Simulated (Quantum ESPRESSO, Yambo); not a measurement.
# Quasiparticle gap of Diamond (Fd-3m, 2 atoms a cell) in Yambo, part 2 of 2

How does a plane-wave GW calculation on Diamond (Fd-3m, 2 atoms a cell) run from the first input to the gap?

Quantum ESPRESSO 7.5 and Yambo 5.3.0; PBE and many-body steps on it, plane waves. Known limits of the many-body steps: not at the basis limit.

So far. Step 3 (Bands along the symmetry lines): The gap is 4.190 eV, −0.039 eV from the run before at this level. Step 4 (Empty states on the mesh, 10×10×10 mesh, 137 bands): On this mesh the gap is 4.229 eV.

**5. Conversion and set-up**

This step: Yambo 5.3.0; conversion and set-up on PBE, plane waves, norm-conserving pseudopotentials.

The states are converted to the many-body program's format and the q mesh is built.

Started as:

```bash
$ (cd o/x.save; p2y > p2y.log; mv SAVE ../..); yambo > setup.log
```

The program printed:

```text
 Yambo, version 5.3.0

 [02] CORE Variables Setup
 =========================

  [02.01] Unit cells
  ==================

  Cell kind             :  FCC
  Atoms in the cell     :  C
  number of C  atoms    :  2

  List of atomic masses
  Mass of C     :  12.01100

  List of atomic coordinates    : [cc]
  C1       :  0.000000  0.000000  0.000000  order 1
  C2       :  1.685040  1.685040  1.685040  order 2

  Alat factors          :  3.370081  3.370081  3.370081 [a.u.]
  Direct lattice volume :  76.55102 [a.u.]
  Direct lattice vectors:  A[ 1 ]  A[ 2 ]  A[ 3 ]
   A[ 1 ]: -0.000000  1.000000  1.000000  [iru]
  -0.000000  3.370081  3.370081  [cc]
   A[ 2 ]:  1.000000  0.000000  1.000000  [iru]
   3.370081  0.000000  3.370081  [cc]
   A[ 3 ]:  1.000000  1.000000  0.000000  [iru]
   3.370081  3.370081  0.000000  [cc]

  Recip. lattice volume :  3.240325 [a.u.]
  Recip. lattice vectors:  B[ 1 ]  B[ 2 ]  B[ 3 ]
   B[ 1 ]: -0.500000  0.500000  0.500000  [iku]
  -0.932201  0.932201  0.932201  [cc]
   B[ 2 ]:  0.500000 -0.500000  0.500000  [iku]
   0.932201 -0.932201  0.932201  [cc]
   B[ 3 ]:  0.500000  0.500000 -0.500000  [iku]
   0.932201  0.932201 -0.932201  [cc]

  [02.02] Symmetries
  ==================

  Inversion symmetry    : yes
  Spatial inversion     : no
  Inversion index       :  25
  K-space Time-reversal : yes
  Magnetic symmetries   : no
  Time-reversal derived K-space symmetries:   25   48
  Group table correct   : yes
  Symmetries units      :  [cc]

   [S  1]:   1.0000     -0.26553E-16 -0.26553E-16 -0.26553E-16   1.0000      0.26553E-16  0.26553E-16  0.26553E-16   1.0000
   [S  2]:  -1.0000      0.26553E-16 -0.26553E-16  0.26553E-16  -1.0000      0.26553E-16 -0.26553E-16 -0.26553E-16   1.0000
   [S  3]:  -1.0000     -0.26553E-16  0.26553E-16  0.26553E-16   1.0000     -0.26553E-16 -0.26553E-16  0.26553E-16  -1.0000
[...]
[S  9]: -0.26553E-16   1.0000     -0.26553E-16  0.26553E-16 -0.26553E-16   1.0000       1.0000      0.26553E-16  0.26553E-16
   [S 10]: -0.26553E-16  -1.0000      0.26553E-16  0.26553E-16  0.26553E-16  -1.0000       1.0000     -0.26553E-16 -0.26553E-16
     [... 36 further rows ...]
   [S*47]:   1.0000     -0.26553E-16  0.26553E-16 -0.26553E-16  0.26553E-16  -1.0000      0.26553E-16   1.0000     -0.26553E-16
   [S*48]:   1.0000      0.26553E-16 -0.26553E-16 -0.26553E-16 -0.26553E-16   1.0000      0.26553E-16  -1.0000      0.26553E-16

  [02.03] Reciprocal space
  ========================

  nG shells         :  117
  nG charge         :   6615
  nG WFs            :  1182
  nC WFs            :   869
  G-vecs. in first 11 shells:  [ Number ]
     1    9   15   27   51   59   65   89  113
   137  169
  ...
  Shell energy in first 11 shells:  [ mHa ]
    0.00000      1303.50      1738.00      3475.99      4779.49      5213.99      6951.99      8255.49      8689.99
    10428.0      11731.5
  ...

  [02.04] K-grid lattice
[...]
WF components:   830
  [... 32 further k-points ...]
  K [47]         [rlu]:  0.200000 -0.500000 -0.300000
         WF components:   812

  [02.05] Energies & Occupations
  ==============================

  [X] === General ===
  [X] Electronic Temperature                        :  0.000000  0.000000 [eV K]
  [X] Bosonic    Temperature                        :  0.000000  0.000000 [eV K]
  [X] Finite Temperature mode                       : no
  [X] El. density                                   :  0.70524E+24 [cm-3]
  [X] Fermi Level                                   :  13.35851 [eV]

  [X] === Gaps and Widths ===
  [X] Conduction Band Min                           :  4.229215 [eV]
  [X] Valence Band Max                              :  0.000000 [eV]
  [X] Filled Bands                                  :   4
  [X] Empty Bands                                   :    5  137
  [X] Direct Gap                                    :  5.625542 [eV]
  [X] Direct Gap localized at k                     :  1
  [X] Indirect Gap                                  :  4.229215 [eV]
  [X] Indirect Gap between kpts                     :   1  28
  [X] Last valence band width                       :  8.133263 [eV]
  [X] 1st conduction band width                     :  5.284058 [eV]

  E @ K [ 1]:  [eV]
   -21.489     -0.68080E-11 -0.52008E-11   0.0000       5.6255       5.6255       5.6255       13.329
  occ @ K [ 1]
   2.000000  2.000000  2.000000  2.000000  0.000000  0.000000  0.000000  0.000000
  E @ K [ 2]:  [eV]
  -21.21223  -1.67480  -0.44653  -0.44653   6.21224   6.21224   6.57114  13.56565
  occ @ K [ 2]
[...]
E @ K [ 3]:  [eV]
[...]
occ @ K [ 3]
[...]
E @ K [ 8]:  [eV]
[...]
occ @ K [ 8]
[...]
E @ K [ 9]:  [eV]
[...]
occ @ K [ 9]
[...]
E @ K [10]:  [eV]
[...]
occ @ K [10]
[...]
E @ K [11]:  [eV]
[...]
occ @ K [11]
[...]
E @ K [12]:  [eV]
[...]
occ @ K [12]
[...]
E @ K [13]:  [eV]
[...]
occ @ K [13]
[...]
E @ K [14]:  [eV]
[...]
occ @ K [14]
[...]
[... 32 further k-points ...]
  E @ K [47]:  [eV]
  -12.08600 -12.08600  -8.13326  -8.13326   9.43627   9.43627  13.52797  13.52797
  occ @ K [47]
   2.000000  2.000000  2.000000  2.000000  0.000000  0.000000  0.000000  0.000000

 [03] Transferred momenta grid and indexing
 ==========================================

 IBZ Q-points                                      :   47
 BZ  Q-points                                      :  1000

 K/Q-points units:
 rlu = crystal or reduced units; cc = cartesian coordinates; iku = interal k-units

 Q [ 1]         [rlu]:  0.000000  0.000000  0.000000
 Q [ 2]         [rlu]: -0.96442E-17 -0.96442E-17  0.10000
 Q [ 3]         [rlu]: -0.20298E-16 -0.20298E-16  0.20000
[...]
Q [ 8]         [rlu]: -0.91396E-17  0.10000      0.20000
 Q [ 9]         [rlu]: -0.13734E-17  0.10000      0.30000
 Q [10]         [rlu]:  0.35031E-16  0.10000      0.40000
     [... 35 further rows ...]
 Q [46]         [rlu]:  0.200000  0.400000 -0.300000
 Q [47]         [rlu]:  0.200000 -0.500000 -0.300000

  [03.01] X indexes
  =================

   [03.01.01] Sigma indexes
   ========================

 [06] Game Over & Game summary
```

**6. Screening and self-energy, 10×10×10 mesh, 137 bands, screening to 353.7 eV**

G0W0 replaces the xc potential by the self-energy, built once from these orbitals. Only a window of levels is corrected, while the sums run over the empty bands that the input names.

This step: G0W0 on PBE, plane waves, norm-conserving pseudopotentials.

File gw3.in:

```
HF_and_locXC
gw0
dyson
ppa
em1d
rim_cut
RandQpts= 1000000
RandGvec= 1 RL
EXXRLvcs= 74 Ry
VXCRLvcs= 296 Ry
Chimod= "HARTREE"
% BndsRnXp
 1 | 137 |
%
NGsBlkXp= 26 Ry
% LongDrXp
 1 | 1 | 1 |
%
% GbndRnge
 1 | 137 |
%
DysSolver= "n"
ExtendOut
PPAPntXp= 27.21138 eV
% QPkrange
 1 | 1 | 3 | 6 |
 28 | 28 | 3 | 6 |
%
```

Started as:

```bash
$ OMP_NUM_THREADS=1 mpirun -n 8 yambo -F gw3.in -J gw3 -C gw3 > gw3.log
```

The program printed:

```text
 Yambo, version 5.3.0

 [02] CORE Variables Setup
 =========================

  [... cell, symmetries and grids as in the set-up ...]

  [02.05] Energies & Occupations
  ==============================

  [X] === General ===
  [X] Electronic Temperature                        :  0.000000  0.000000 [eV K]
  [X] Bosonic    Temperature                        :  0.000000  0.000000 [eV K]
  [X] Finite Temperature mode                       : no
  [X] El. density                                   :  0.70524E+24 [cm-3]
  [X] Fermi Level                                   :  13.35851 [eV]

  [X] === Gaps and Widths ===
  [X] Conduction Band Min                           :  4.229215 [eV]
  [X] Valence Band Max                              :  0.000000 [eV]
  [X] Filled Bands                                  :   4
  [X] Empty Bands                                   :    5  137
  [X] Direct Gap                                    :  5.625542 [eV]
  [X] Direct Gap localized at k                     :  1
  [X] Indirect Gap                                  :  4.229215 [eV]
  [X] Indirect Gap between kpts                     :   1  28
  [X] Last valence band width                       :  8.133263 [eV]
  [X] 1st conduction band width                     :  5.284058 [eV]

 [03] Transferred momenta grid and indexing
 ==========================================

 IBZ Q-points                                      :   47
 BZ  Q-points                                      :  1000

 K/Q-points units:
 rlu = crystal or reduced units; cc = cartesian coordinates; iku = interal k-units

 Q [ 1]         [rlu]:  0.000000  0.000000  0.000000
 Q [ 2]         [rlu]: -0.96442E-17 -0.96442E-17  0.10000
 Q [ 3]         [rlu]: -0.20298E-16 -0.20298E-16  0.20000
 Q [ 4]         [rlu]:  0.52571E-17  0.52571E-17  0.30000
 Q [ 5]         [rlu]: -0.40596E-16 -0.40596E-16  0.40000
 Q [ 6]         [rlu]:  0.84430E-16  0.84430E-16 -0.50000
 Q [ 7]         [rlu]: -0.74957E-17  0.10000      0.10000
 Q [ 8]         [rlu]: -0.91396E-17  0.10000      0.20000
 Q [ 9]         [rlu]: -0.13734E-17  0.10000      0.30000
 Q [10]         [rlu]:  0.35031E-16  0.10000      0.40000
     [... 35 further rows ...]
 Q [46]         [rlu]:  0.200000  0.400000 -0.300000
 Q [47]         [rlu]:  0.200000 -0.500000 -0.300000

 [04] Coloumb potential Random Integration (RIM)
 ===============================================

  [04.01] RIM initialization
  ==========================

  * Diagonal components only detected *

  8 x (sBL volume)        :  0.025923 [a.u.]
  sBZ random points       :  1000000
  Points outside the sBZ  :   7999624
  RL volume               :  3.240325 [a.u.]
  Integrated volume       :  3.240478 [a.u.]

  [04.02] RIM integrals
  =====================

  Gamma point sphere radius             :  0.053684 [a.u.]
  Points outside the sphere             :   799635
  [Int_sBZ(q=0) 1/q^2]*(Vol_sBZ)^(-1/3) =:  7.763403
                                 should be <:  7.795600

  Summary of Coulomb integrals for non-metallic bands |Q|[au] RIM/Bare

  Q [1] 0.100000E-4 0.995870 * Q [2] 0.161462 1.064378
  Q [7] 0.186440 1.062849 * Q [15] 0.263666 1.025826
  Q [8] 0.309176 1.018699 * Q [3] 0.322924 1.016443
  Q [16] 0.372880 1.012926 * Q [14] 0.406337 1.010601
  Q [32] 0.416893 1.010058 * Q [9] 0.456683 1.008230
  Q [17] 0.484386 1.007395 * Q [4] 0.484386 1.007314
  Q [22] 0.527333 1.006251 * Q [33] 0.551498 1.005655
  Q [23] 0.559321 1.005501 * Q [13] 0.559321 1.005590
  Q [36] 0.589576 1.004946 * Q [10] 0.611285 1.004565
  Q [18] 0.618352 1.004460 * Q [5] 0.645848 1.004121
[...]
Q [35] 0.849275 1.002463 * Q [29] 0.849275 1.002335
  Q [38] 0.854376 1.002334 * Q [42] 0.889263 1.002144
  Q [26] 0.927528 1.002035 * Q [31] 0.932201 1.002157
  Q [43] 0.932201 1.002016 * Q [44] 0.950662 1.002091
  Q [46] 0.964276 1.001910 * Q [30] 0.968772 1.001792
  Q [47] 1.004011 1.001890

 [05] Dipoles
 ============

  [05.01] Setup: observables and procedures
  =========================================

 [06] Dynamic Dielectric Matrix (PPA)
 ====================================

 [SLK-Inversion]  Pools        :  2
 [SLK-Inversion]  BLACS grid   :  2  2

 [WR./gw3//ndb.pp]---------------------------------------------------------------
  Brillouin Zone Q/K grids (IBZ/BZ)                :    47  1000    47  1000
  RL vectors                                       :  1211 [WF]
  Coulomb cutoff potential                         : none
  Electronic Temperature                           :  0.000000 [K]
  Bosonic    Temperature                           :  0.000000 [K]
  PPA    diel. fun.  energies                      : Perdew, Burke & Ernzerhof(X)+Perdew, Burke & Ernzerhof(C)
  wavefunctions                                    : Perdew, Burke & Ernzerhof(X)+Perdew, Burke & Ernzerhof(C)
  Global Gauge                                     : length
  X matrix size                                    :  181
  X band range                                     :    1  137
  X e/h energy range                               : -1.000000 -1.000000 [eV]
  X Time ordering                                  : R
  X Hxc Kernel                                     : HARTREE
  X Drude frequency                                :  0.000000  0.000000
  X poles                                          :  100.0000 [o/o]
  RL vectors in the sum                            :  1211
  [r,Vnl] included                                 : yes
  Field direction                                  :  0.577350E-5  0.577350E-5  0.577350E-5
  BZ energy Double Grid                            : no
  BZ energy DbGd points                            : 0
  BZ Q point size factor                           : -1.000000
  X Optical Averaged directions                    : none

 [07] Local Exchange-Correlation + Non-Local Fock
 ================================================

 [VXC] Plane waves :   6615
 [EXS] Plane waves :   893

 QP @ state[ 1 ] K range:  1  1
 QP @ state[ 1 ] b range:   3   6
 QP @ state[ 2 ] K range:  28  28
 QP @ state[ 2 ] b range:   3   6

 [xc] Functional : Perdew, Burke & Ernzerhof(X)+Perdew, Burke & Ernzerhof(C)
 [xc] LIBXC used to calculate xc functional
  PP Number of Atomic Species                      :  1
  NLCC RL compoments                               :   6615
  PP Number of Atomic Species                      :  1
  NLCC RL compoments                               :   6615

 [xc] E_xc :  -3.558492 [Ha]
      E_xc :  -7.116984 [Ry]

  Local XC kind (lXC) : Perdew, Burke & Ernzerhof(X)+Perdew, Burke & Ernzerhof(C)
  Non-Local XC kind (nlXC) : Hartree-Fock

  Corrections @ K [1] :  [eV]
 <3|nlXC|3> = -19.20058  0.11441E-16 <3|lXC|3> = -16.96236  0.000000
 <4|nlXC|4> = -19.20058 -0.87361E-17 <4|lXC|4> = -16.96236  0.000000
 <5|nlXC|5> = -9.601876  0.31427E-17 <5|lXC|5> = -15.64308  0.000000
 <6|nlXC|6> = -9.601869  0.32683E-18 <6|lXC|6> = -15.64308  0.000000

  Corrections @ K [28] :  [eV]
 <3|nlXC|3> = -20.48115  0.12659E-16 <3|lXC|3> = -15.94937  0.000000
 <4|nlXC|4> = -20.48111 -0.65372E-17 <4|lXC|4> = -15.94937  0.18882E-15
 <5|nlXC|5> = -8.604842  0.29872E-18 <5|lXC|5> = -13.98435  0.94408E-16
 <6|nlXC|6> = -7.487469  0.49692E-18 <6|lXC|6> = -13.27776  0.23602E-16

 [08] Dyson equation: Newton solver
 ==================================

  [08.01] G0W0 (W PPA)
  ====================

  [  GW  ] Bands range     :    1  137
  [GW/PPA] G damping       :  0.100000 [eV]

  QP @ state[ 1 ] K range:  1  1
  QP @ state[ 1 ] b range:   3   6
  QP @ state[ 2 ] K range:  28  28
  QP @ state[ 2 ] b range:   3   6

   Sc/G bands                                       :    1  137
   Sc/G damping                                     :  0.100000 ev
   Sc bands terminator                              : no
   Sx RL components                                 :   893

   QP @ state[ 1 ] K range                          :  1  1
   QP @ state[ 1 ] b range                          :   3   6
   QP @ state[ 2 ] K range                          :  28  28
   QP @ state[ 2 ] b range                          :   3   6
   GF energies kind                                 : Perdew, Burke & Ernzerhof(X)+Perdew, Burke & Ernzerhof(C)
   GF WF`s kind                                     : Perdew, Burke & Ernzerhof(X)+Perdew, Burke & Ernzerhof(C)
   Xs energies kind                                 : Perdew, Burke & Ernzerhof(X)+Perdew, Burke & Ernzerhof(C)
   Xs WF`s kind                                     : Perdew, Burke & Ernzerhof(X)+Perdew, Burke & Ernzerhof(C)

 [11] Game Over & Game summary
```

This step gave:

| Quantity | Value |
| --- | --- |
| G0W0 gap on the points computed | 5.524 eV |
| starting gap on the mesh | 4.229 eV |
| k of the valence top | 0, 0, 0 |
| k of the conduction bottom | 0, 0.4, 0.4 |
| least direct G0W0 gap on the computed points | 7.405 eV |
| Z at the valence top | 0.8300 |
| Z at the conduction bottom | 0.8411 |

The gap on the mesh goes from 4.23 eV to 5.52 eV, a correction of +1.29 eV.

Limits: finite bands, cutoff and mesh. v1 is the top filled band, c1 the lowest empty one. The levels before and after the correction (eV, zero at the valence-band top of each column):

```
           conduction bottom  valence top
Kohn-Sham               4.23         0.00
     G0W0               5.52         0.00
```

```
                       level  energy (eV)
Kohn-Sham            Γ v2-v1        0.000
Kohn-Sham            Γ c1-c2        5.626
Kohn-Sham  (0 0.4 0.4) v2-v1       -5.955
Kohn-Sham     (0 0.4 0.4) c1        4.229
Kohn-Sham     (0 0.4 0.4) c2        6.283
     G0W0            Γ v2-v1        0.000
     G0W0            Γ c1-c2        7.405
     G0W0  (0 0.4 0.4) v2-v1       -6.314
     G0W0     (0 0.4 0.4) c1        5.524
     G0W0     (0 0.4 0.4) c2        7.571
```

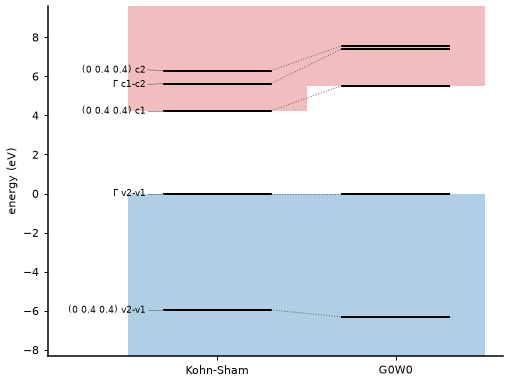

Levels before and after the correction. Shaded: valence and conduction bands.

**7. Where the time went**

Times are wall times on the hardware named with each run, good to a factor of about two.

| step | time | memory (GiB) |
| --- | --- | --- |
| ground state | 2.4 s | 0.4 |
| bands along the symmetry lines | 1.6 s | 0.05 |
| empty states on the mesh | 9.3 s | 0.45 |

**8. Results**

```yaml
pbe_gap: 4.19 eV, indirect
g0w0_gap_on_the_mesh: 5.52 eV
g0w0_gap_over_the_zone_rigid_shift: 5.49 eV
gw_settings: 10×10×10 mesh, 137 bands, screening to 353.7 eV, Godby-Needs plasmon pole
known_limits: not at the basis limit
```

What this shows: G0W0 moves the gap on the mesh from 4.23 eV to 5.52 eV (+1.29 eV), with Z of 0.83 and 0.84 at the edges. The mesh misses the band edges by 0.04 eV in all; a rigid shift gives 5.49 eV for the zone. Only 2 of the mesh's irreducible points were corrected, so a valley elsewhere could overtake. The dearest step here is «screening and self-energy». Against experiment, by G0W0@PBE: the gap of 5.49 eV lies +0.02 eV from the measured 5.47 eV (kind not stated, quoted 2024); the gap of 5.49 eV lies −0.01 eV from the measured 5.5 eV (kind not stated, quoted 2019). The calculation has static nuclei and no excitons; a measured gap holds zero-point and thermal motion, which mostly lowers it. Bands and cutoff are finite, so the gap is not at the basis limit. The miss can reach some tenths of an eV and take either sign; the mesh is an error of its own. In the G0W0 run levels were corrected at 2 k points alone, so a gap called «on the mesh» is the least over those, and an edge elsewhere would be missed.

[Paths, hosts, dates, memory and timing lines, banners, echoed tables and standing remarks are left out of the program output.]

[Logs are printed without paths, hosts, clocks, repeated set-up lines and the standing remarks that a program may print on its own settings, such as how far it seeks lower states.]

[Runs of the session that timed out or met a known fault of the program may be left out.]

[Hosts, paths, dates, database ids (printed as entryN), source tags and the programs' standing remarks are cut or masked in the printed files.]
